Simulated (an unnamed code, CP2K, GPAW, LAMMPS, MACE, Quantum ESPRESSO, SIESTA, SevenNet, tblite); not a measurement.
# Glassy 52SiO2-24B2O3-12Na2O-12CaO (mol %) (84 atoms) in CP2K

Aim: run glassy 52SiO2-24B2O3-12Na2O-12CaO (mol %) (84 atoms) in CP2K and see how near its forces come to a plane-wave reference.

Method: the method is named at each step, in CP2K 2026.2.

### 1. The starting structure

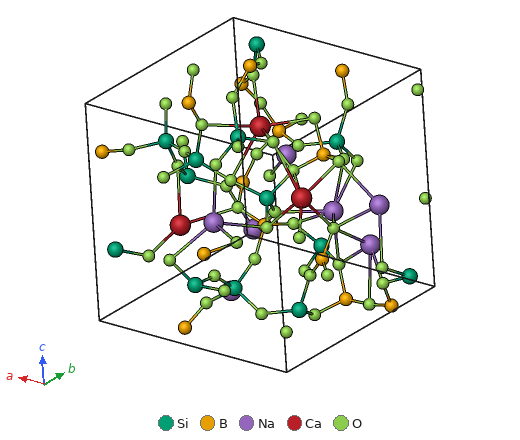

The cell as given, from a free direction (silicon teal, boron orange, sodium purple, calcium red, oxygen green). Bonds to atoms that aren't drawn are left out. Some periodic images of atoms are drawn too.

The cell holds 84 atoms: 13 Si, 12 B, 6 Na, 3 Ca and 50 O. Cell: a = 9.907 Å, b = 9.907 Å, c = 9.907 Å, α = 90.0°, β = 90.0°, γ = 90.0°. 84 atoms (13 Si, 12 B, 6 Na, 3 Ca, 50 O) placed at random at 2.3 g/cm³, melted at 3000 K for 20 ps at fixed volume with the Buckingham and Coulomb pair potential of Guillot and Sator (Geochim. Cosmochim. Acta 71, 1249 (2007)) with the boron terms of Wang et al. (J. Non-Cryst. Solids 498, 294 (2018)). Quenched from 3000 K to 300 K at 50 K/ps and fixed volume, held 10 ps at zero pressure.

The yardstick, on the same geometry:

```
method                                           : Kohn-Sham DFT, PBE, SSSP efficiency 1.3.0 pseudopotentials, plane waves (Quantum ESPRESSO 7.5); sssp-pbe-1.3.0-efficiency, cutoffs 60/480 Ry, Γ point
r.m.s. force component                           : 1.157 eV/Å
longest force                                    : 5.224 eV/Å
pressure                                         : 0.9523 GPa
gap (highest filled to lowest empty level) : 3.291 eV
time                                             : 1.8 min on 4 MPI ranks of Arm Neoverse V2, shared host
CPU time                                         : 7.1 min
```

### 2. PBE, DZVP-MOLOPT-SR, 1200/50 Ry, OT DIIS

Method: Kohn-Sham DFT, PBE, GTH-PBE pseudopotentials, Gaussian and plane waves, DZVP-MOLOPT-SR-GTH, orbital transformation.

Input file input.inp:

```
&GLOBAL
  PROJECT cell
  RUN_TYPE ENERGY_FORCE
  PRINT_LEVEL LOW
&END GLOBAL
&FORCE_EVAL
  METHOD QS
  STRESS_TENSOR ANALYTICAL
  &DFT
    BASIS_SET_FILE_NAME BASIS_MOLOPT
    POTENTIAL_FILE_NAME GTH_POTENTIALS
    &MGRID
      CUTOFF 1200
      REL_CUTOFF 50
      NGRIDS 5
    &END MGRID
    &QS
      EPS_DEFAULT 1.0E-12
    &END QS
    &SCF
      SCF_GUESS ATOMIC
      EPS_SCF 1.0E-06
      MAX_SCF 30
      &OT
        MINIMIZER DIIS
        PRECONDITIONER FULL_ALL
        ENERGY_GAP 0.001
      &END OT
      &OUTER_SCF
        EPS_SCF 1.0E-06
        MAX_SCF 8
      &END OUTER_SCF
      &PRINT
        &RESTART OFF
        &END RESTART
      &END PRINT
    &END SCF
    &XC
      &XC_FUNCTIONAL PBE
      &END XC_FUNCTIONAL
    &END XC
    &PRINT
      &MULLIKEN ON
      &END MULLIKEN
      &HIRSHFELD ON
        SHAPE_FUNCTION DENSITY
      &END HIRSHFELD
      &MO_CUBES
        NHOMO 1
        NLUMO 4
        WRITE_CUBE F
      &END MO_CUBES
    &END PRINT
  &END DFT
  &SUBSYS
    &CELL
      A 9.90728 0.00000 0.00000
      B 0.00000 9.90728 0.00000
      C 0.00000 0.00000 9.90728
    &END CELL
    &COORD
      SCALED
      Si 0.91329 0.87729 0.51821
      Si 0.28364 0.44892 0.04252
      Si 0.76891 0.23315 0.78976
      Si 0.75657 0.84944 0.99369
      Si 0.96153 0.08840 0.30166
      Si 0.07985 0.37522 0.41590
      Si 0.26438 0.74086 0.70648
      Si 0.50762 0.04598 0.76513
      Si 0.55634 0.61140 0.42771
      Si 0.09841 0.95956 0.03928
      Si 0.47332 0.26262 0.17180
      Si 0.76253 0.35579 0.08013
      Si 0.82033 0.48194 0.59258
      B 0.92469 0.99906 0.79628
      B 0.32385 0.87648 0.96484
      B 0.39878 0.27154 0.67206
      B 0.44658 0.86705 0.55340
      B 0.63386 0.58640 0.94594
      B 0.03174 0.45467 0.15026
      B 0.55430 0.02056 0.06585
      B 0.35999 0.71004 0.15603
      B 0.99883 0.70910 0.02712
      B 0.37898 0.37256 0.44198
      B 0.39136 0.52116 0.81322
      B 0.98855 0.66030 0.74491
      Na 0.17334 0.05206 0.59746
      Na 0.12968 0.24504 0.87411
      Na 0.09602 0.71436 0.28266
      Na 0.22364 0.63931 0.43682
      Na 0.82480 0.57636 0.26565
      Na 0.27451 0.00288 0.30895
      Ca 0.59630 0.88522 0.31065
      Ca 0.63776 0.13385 0.47312
      Ca 0.67527 0.74001 0.67892
      O 0.34435 0.77851 0.27401
      O 0.68113 0.53276 0.51128
      O 0.37672 0.13781 0.71420
      O 0.91708 0.72459 0.45153
      O 0.39001 0.30809 0.30752
      O 0.44616 0.28602 0.54026
      O 0.96044 0.91389 0.67589
      O 0.51904 0.74997 0.50895
      O 0.40130 0.78763 0.04133
      O 0.72486 0.49871 0.00599
      O 0.87745 0.78092 0.08057
      O 0.26786 0.52506 0.89477
      O 0.11027 0.67996 0.67943
      O 0.62847 0.32308 0.16727
      O 0.50788 0.02778 0.93218
      O 0.37881 0.62417 0.70798
      O 0.40306 0.38061 0.75954
      O 0.89617 0.14026 0.75649
      O 0.43100 0.50768 0.43501
      O 0.95074 0.41953 0.50606
      O 0.31895 0.57565 0.14361
      O 0.51011 0.89980 0.69336
[... 24 atom lines left out ...]
      O 0.63788 0.14251 0.74242
      O 0.04746 0.21678 0.37056
      O 0.59362 0.64357 0.27115
      O 0.01084 0.57991 0.08135
    &END COORD
    &KIND Si
      BASIS_SET DZVP-MOLOPT-SR-GTH-q4
      POTENTIAL GTH-PBE-q4
    &END KIND
    &KIND B
      BASIS_SET DZVP-MOLOPT-SR-GTH-q3
      POTENTIAL GTH-PBE-q3
    &END KIND
    &KIND Na
      BASIS_SET DZVP-MOLOPT-SR-GTH-q9
      POTENTIAL GTH-PBE-q9
    &END KIND
    &KIND Ca
      BASIS_SET DZVP-MOLOPT-SR-GTH-q10
      POTENTIAL GTH-PBE-q10
    &END KIND
    &KIND O
      BASIS_SET DZVP-MOLOPT-SR-GTH-q6
      POTENTIAL GTH-PBE-q6
    &END KIND
  &END SUBSYS
  &PRINT
    &FORCES ON
    &END FORCES
    &STRESS_TENSOR ON
    &END STRESS_TENSOR
  &END PRINT
&END FORCE_EVAL
```

Launch:

```
$ OMP_NUM_THREADS=2 cp2k.psmp -i input.inp > output.txt
```

Numbers of over 12 decimals in the logs are rounded to 6 here.

The program printed:

```text
CP2K| version string:                                       CP2K version 2026.2
 CP2K| Input file name                                                 input.inp
 GLOBAL| Basis set file name                                        BASIS_MOLOPT
 GLOBAL| Potential file name                                      GTH_POTENTIALS
 GLOBAL| Run type                                                   ENERGY_FORCE
 GLOBAL| Total number of message passing processes                             1
 GLOBAL| Number of threads for this process                                    2
 TOTAL NUMBERS AND MAXIMUM NUMBERS
  Total number of            - Atomic kinds:                                   5
                             - Atoms:                                         84
                             - Shell sets:                                    84
                             - Shells:                                       423
                             - Primitive Cartesian functions:                410
                             - Cartesian basis functions:                   1149
                             - Spherical basis functions:                   1071
  Maximum angular momentum of- Orbital basis functions:                        2
                             - Local part of the GTH pseudopotential:          2
                             - Non-local part of the GTH pseudopotential:      3
 SCF PARAMETERS         Density guess:                                    ATOMIC
                        max_scf:                                              30
                        eps_scf:                                        1.00E-06
                        Outer loop SCF in use
                        eps_scf                                         1.00E-06
                        max_scf                                                8
 Extrapolation method: initial_guess
 Number of electrons:                                                        472
[... lines left out ...]
  Step     Update method      Convergence         Total energy    Change
[... lines left out ...]
  Total energy:                                             -1287.684831
[... lines left out ...]
  Preconditioner : FULL_ALL            : diagonalization, state selective
  Precond_solver : DEFAULT
  stepsize       :    0.15000000                  energy_gap     :    0.00100000
  eps_taylor     :   0.10000E-15                  max_taylor     :             4
  ----------------------------------- OT ---------------------------------------
  Step     Update method      Convergence         Total energy    Change
[...]
5 OT DIIS     0.15E+00     0.00000105     -1287.6858754300 -8.75E-08
     6 OT DIIS     0.15E+00     0.00000031     -1287.6858754405 -1.05E-08
  *** SCF run converged in     6 steps ***
  Electronic density on regular grids:       -472.0000000000        0.0000000000
  Core density on regular grids:              471.9999999997       -0.0000000003
  Total charge density on r-space grids:       -0.0000000003
  Total charge density g-space grids:          -0.0000000003
  Overlap energy of the core charge distribution:               1.0661e-05
  Self energy of the core charge distribution:              -3261.029455
  Core Hamiltonian energy:                                    913.759530
  Hartree energy:                                            1327.025714
  Exchange-correlation energy:                               -267.441676
  Total energy:                                             -1287.685875
  outer SCF iter =    2 RMS gradient =   0.31E-06 energy =      -1287.6858754405
  outer SCF loop converged in   2 iterations or   36 steps
 !-----------------------------------------------------------------------------!
                     Mulliken Population Analysis
 #  Atom  Element  Kind  Atomic population                           Net charge
       1     Si       1          3.375712                              0.624288
       2     Si       1          3.248139                              0.751861
       3     Si       1          3.205151                              0.794849
[...]
83     O        5          6.651336                             -0.651336
      84     O        5          6.257817                             -0.257817
 # Total charge                            472.000000                 -0.000000
 !-----------------------------------------------------------------------------!
 !-----------------------------------------------------------------------------!
                           Hirshfeld Charges
  #Atom  Element  Kind  Ref Charge     Population                    Net charge
      1       Si     1       4.000          3.589                         0.411
      2       Si     1       4.000          3.500                         0.500
      3       Si     1       4.000          3.453                         0.547
[...]
83       O      5       6.000          6.383                        -0.383
     84       O      5       6.000          6.255                        -0.255
  Total Charge                                                           -0.000
 !-----------------------------------------------------------------------------!
  Eigenvalues of the occupied subspace spin            1
      -1.78638336     -1.78326731     -1.76951945     -1.76660555
      -1.75727048     -1.72836852     -1.36129188     -1.35761294
      -1.34440375     -0.76769994     -0.76545119     -0.76362411
[...]
0.12770989      0.13178412      0.13590860      0.14021359
 Fermi Energy [eV] :    3.815406
  Using OT eigensolver for additional unoccupied orbitals spin            1
  Lowest Eigenvalues of the unoccupied subspace spin            1
 WARNING : did not converge in ot_eigensolver
 number of iterations          299  exceeded maximum
 current gradient / target gradient   3.5636491242505552E-005  /    1.0000000000000001E-005
       0.25871183      0.29445232      0.29664676      0.30725186
 HOMO - LUMO gap [eV] :    3.224501
 ENERGY| Total FORCE_EVAL ( QS ) energy [hartree]          -1287.685875
 FORCES| Atomic forces [hartree/bohr]
 FORCES|   Atom     x               y               z               |f|
 FORCES|      1 -2.01066177E-02 -4.23193969E-02  2.19149930E-03   4.69042652E-02
 FORCES|      2 -3.55605706E-02  5.88305137E-02  1.21612069E-03   6.87536361E-02
 FORCES|      3  3.38521880E-03 -4.38062586E-02  4.12264259E-02   6.02500306E-02
[...]
FORCES|     83  2.23160629E-02  1.33947865E-02  3.39010908E-02   4.27400389E-02
 FORCES|     84 -1.65671717E-03 -1.19182387E-02  2.95399211E-02   3.18966466E-02
 FORCES| Sum    -8.90545484E-03 -5.53951018E-03 -2.93768467E-04
 FORCES| Total atomic force                                       1.04918825E-02
 STRESS| Analytical stress tensor [bar]
 STRESS|                        x                   y                   z
 STRESS|      x        8.39329077634E+03  -8.84630260421E+03  -9.69950942818E+03
 STRESS|      y       -8.84630260421E+03   1.95922046632E+04  -1.58231076345E+04
 STRESS|      z       -9.69950942818E+03  -1.58231076345E+04   2.40831741821E+04
 STRESS| 1/3 Trace                                             1.73562232072E+04
```

Banners, paths, timers and routine set-up lines are dropped from the logs unmarked, and long logs keep their key lines alone; longer cuts are marked.

The solver for the empty levels stopped short of its threshold, so the gap is rough.

Against the reference:

```yaml
r_m_s_force_component: 1.211 eV/Å
r_m_s_difference_of_force_components: 137.9 meV/Å
longest_difference_of_force_vectors: 471.8 meV/Å
force_difference_over_r_m_s_force: 11.92 %
slope_of_forces_against_the_reference_s: 1.041
correlation_of_force_components: 0.9943
spacing_of_highest_filled_and_lowest_empty_level: 3.224 eV
gap_difference: -0.0662 eV
pressure: 1.736 GPa
pressure_difference: 0.7833 GPa
```

Length of the force difference by element (eV/Å):

```tsv
element	atoms	mean	most
B	12	0.15	0.28
Ca	3	0.19	0.26
Na	6	0.29	0.35
O	50	0.23	0.44
Si	13	0.21	0.47
```

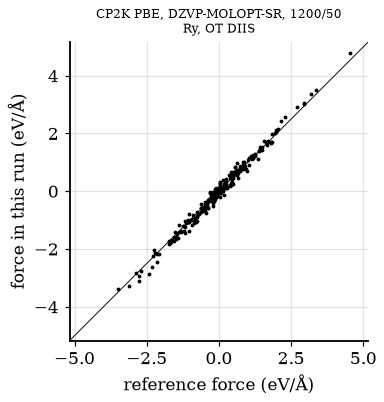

Force components against those of the reference; the line marks equality.

The surroundings of Ca34, one of the 3 Ca atoms, nearest first, numbered as they follow in the input and with coordinates relative to it.

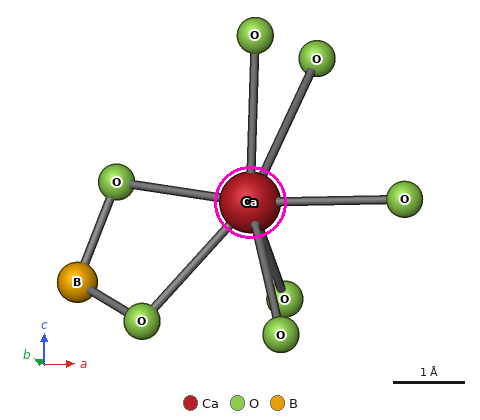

The atoms of the table, within 3.0 Å (arrows a, b, c point along x, y, z); some may hide others; the central atom is ringed.

```tsv
atom	x	y	z	distance (Å)	bonds	Hirshfeld charge (e)	Fx	Fy	Fz (eV/Å)
Ca34	0.00	0.00	0.00	0.00	6	0.43	0.47	1.27	0.72
O56	-1.64	1.58	0.14	2.28	3	-0.24	0.45	0.58	0.66
O42	-1.55	0.10	-1.68	2.29	4	-0.22	1.71	-1.15	-0.51
O76	0.04	-0.20	2.42	2.42	3	-0.23	-0.82	0.31	-0.50
O64	1.98	-1.40	0.16	2.42	3	-0.21	-1.38	-0.58	-0.61
O73	0.84	1.78	-1.61	2.54	4	-0.37	-3.38	0.77	0.03
O36	0.06	-2.05	-1.66	2.64	4	-0.23	2.02	-0.27	1.47
B17	-2.27	1.26	-1.24	2.87	4	0.21	0.16	1.97	0.15
O74	1.34	1.92	1.81	2.96	2	-0.26	-2.61	-0.67	0.66
```

Forces lie 12 % from the reference's.

The forces add up to 0.54 eV/Å instead of zero, usually a sign of too coarse a grid.

### 3. PBE, DZVP-MOLOPT-SR, 1200/50 Ry, SIGN filter 1e-07, SCF 1e-07

Method: Kohn-Sham DFT, PBE, GTH-PBE pseudopotentials, Gaussian and plane waves, DZVP-MOLOPT-SR-GTH, linear-scaling purification of the density matrix.

Input file input.inp:

```
&GLOBAL
  PROJECT cell
  RUN_TYPE ENERGY_FORCE
  PRINT_LEVEL LOW
&END GLOBAL
&FORCE_EVAL
  METHOD QS
  STRESS_TENSOR ANALYTICAL
  &DFT
    BASIS_SET_FILE_NAME BASIS_MOLOPT
    POTENTIAL_FILE_NAME GTH_POTENTIALS
    &MGRID
      CUTOFF 1200
      REL_CUTOFF 50
      NGRIDS 5
    &END MGRID
    &QS
      EPS_DEFAULT 1.0E-10
      LS_SCF T
    &END QS
    &LS_SCF
      PURIFICATION_METHOD SIGN
      EPS_FILTER 1.0E-07
      EPS_SCF 1.0E-07
      MAX_SCF 60
      S_PRECONDITIONER ATOMIC
      MIXING_FRACTION 0.45
      REPORT_ALL_SPARSITIES F
    &END LS_SCF
    &XC
      &XC_FUNCTIONAL PBE
      &END XC_FUNCTIONAL
    &END XC
    &PRINT
      &MULLIKEN ON
      &END MULLIKEN
    &END PRINT
  &END DFT
  &SUBSYS
    &CELL
      A 9.90728 0.00000 0.00000
      B 0.00000 9.90728 0.00000
      C 0.00000 0.00000 9.90728
    &END CELL
    &COORD
      Si 9.04822 8.69156 5.13405
      Si 2.81010 4.44758 0.42126
      Si 7.61781 2.30988 7.82437
      Si 7.49555 8.41564 9.84477
      Si 9.52615 0.87580 2.98863
      Si 0.79110 3.71741 4.12044
      Si 2.61929 7.33991 6.99930
      Si 5.02913 0.45554 7.58036
      Si 5.51182 6.05731 4.23744
      Si 0.97498 9.50663 0.38916
      Si 4.68931 2.60185 1.70207
      Si 7.55460 3.52491 0.79387
      Si 8.12724 4.77471 5.87086
      B 9.16116 9.89797 7.88897
      B 3.20847 8.68353 9.55894
      B 3.95083 2.69022 6.65829
      B 4.42439 8.59011 5.48269
      B 6.27983 5.80963 9.37169
      B 0.31446 4.50454 1.48867
      B 5.49161 0.20369 0.65239
[... 60 atom lines left out ...]
      O 6.31966 1.41189 7.35536
      O 0.47020 2.14770 3.67124
      O 5.88116 6.37603 2.68636
      O 0.10739 5.74533 0.80596
    &END COORD
    &KIND Si
      BASIS_SET DZVP-MOLOPT-SR-GTH-q4
      POTENTIAL GTH-PBE-q4
    &END KIND
    &KIND B
      BASIS_SET DZVP-MOLOPT-SR-GTH-q3
      POTENTIAL GTH-PBE-q3
    &END KIND
    &KIND Na
      BASIS_SET DZVP-MOLOPT-SR-GTH-q9
      POTENTIAL GTH-PBE-q9
    &END KIND
    &KIND Ca
      BASIS_SET DZVP-MOLOPT-SR-GTH-q10
      POTENTIAL GTH-PBE-q10
    &END KIND
    &KIND O
      BASIS_SET DZVP-MOLOPT-SR-GTH-q6
      POTENTIAL GTH-PBE-q6
    &END KIND
  &END SUBSYS
  &PRINT
    &FORCES ON
    &END FORCES
    &STRESS_TENSOR ON
    &END STRESS_TENSOR
  &END PRINT
&END FORCE_EVAL
```

The program printed:

```text
CP2K| version string:                                       CP2K version 2026.2
 CP2K| Input file name                                                 input.inp
 GLOBAL| Basis set file name                                        BASIS_MOLOPT
 GLOBAL| Potential file name                                      GTH_POTENTIALS
 GLOBAL| Run type                                                   ENERGY_FORCE
 GLOBAL| Total number of message passing processes                             1
 GLOBAL| Number of threads for this process                                    2
[... lines left out ...]
 Re-scaling the density matrix to get the right number of electrons
[... lines left out ...]
 Density matrix:  iter, mu, trace error:  1  -0.100000000   -76.999999825
 Density matrix:  iter, mu, trace error:  2  -0.090000000   -66.999999994
 Density matrix:  iter, mu, trace error:  3  -0.070000000   -51.999999969
[... lines left out ...]
 Density matrix:  iter, mu, trace error:  1   0.200000000     0.000000490
[... lines left out ...]
 Density matrix:  iter, mu, trace error:  1   0.200000000     0.000000019
[... lines left out ...]
 SCF run converged in    12 steps.
[... lines left out ...]
      84     O        5          6.257748                             -0.257748
 # Total charge                            472.000003                 -0.000003
 !-----------------------------------------------------------------------------!
 ENERGY| Total FORCE_EVAL ( QS ) energy [hartree]          -1287.685832
 FORCES| Atomic forces [hartree/bohr]
 FORCES|   Atom     x               y               z               |f|
 FORCES|      1 -2.00398327E-02 -4.46522228E-02  1.18227482E-03   4.89572637E-02
 FORCES|      2 -3.54898180E-02  5.89435164E-02  1.26858983E-03   6.88147849E-02
 FORCES|      3  3.33399778E-03 -4.36924508E-02  4.13594865E-02   6.02557293E-02
[...]
FORCES|     83  2.20860046E-02  1.32623282E-02  3.49047058E-02   4.33822479E-02
 FORCES|     84 -1.62941983E-03 -1.19119591E-02  2.95165339E-02   3.18712340E-02
 FORCES| Sum    -8.90603712E-03 -5.54014565E-03 -2.89490450E-04
 FORCES| Total atomic force                                       1.04925934E-02
 STRESS| Analytical stress tensor [bar]
 STRESS|                        x                   y                   z
 STRESS|      x        8.48819975251E+03  -8.87374574772E+03  -9.65448833462E+03
 STRESS|      y       -8.87374574772E+03   1.96919607059E+04  -1.58341135871E+04
 STRESS|      z       -9.65448833462E+03  -1.58341135871E+04   2.41839331987E+04
 STRESS| 1/3 Trace                                             1.74546978857E+04
```

Against the reference:

| Property | Result |
| --- | --- |
| r.m.s. force component | 1.215 eV/Å |
| r.m.s. difference of force components | 141.9 meV/Å |
| longest difference of force vectors | 548.1 meV/Å |
| force difference over r.m.s. force | 12.26 % |
| slope of forces against the reference's | 1.044 |
| correlation of force components | 0.994 |
| pressure | 1.746 GPa |
| pressure difference | 0.7932 GPa |
| energy less the same-level run's | 0.0139 meV/atom |
| r.m.s. force difference from the same-level run | 14.21 meV/Å |

Against the first run (12 %), the force difference from the reference is 12 % (12 SCF steps against 36): another solver or mixer reaches the same state.

The forces add up to 0.54 eV/Å instead of zero, usually a sign of too coarse a grid.

[end of part 1 of 2]

[Also dropped from logs without a mark: logging warnings of Python, and SIESTA's first energy breakdown and zero terms.]

[Logs are printed without paths, hosts, clocks, repeated set-up lines and the standing remarks that a program may print on its own settings, such as how far it seeks lower states.]

[Hosts, paths, dates, database ids (printed as entryN), source tags and the programs' standing remarks are cut or masked in the printed files.]
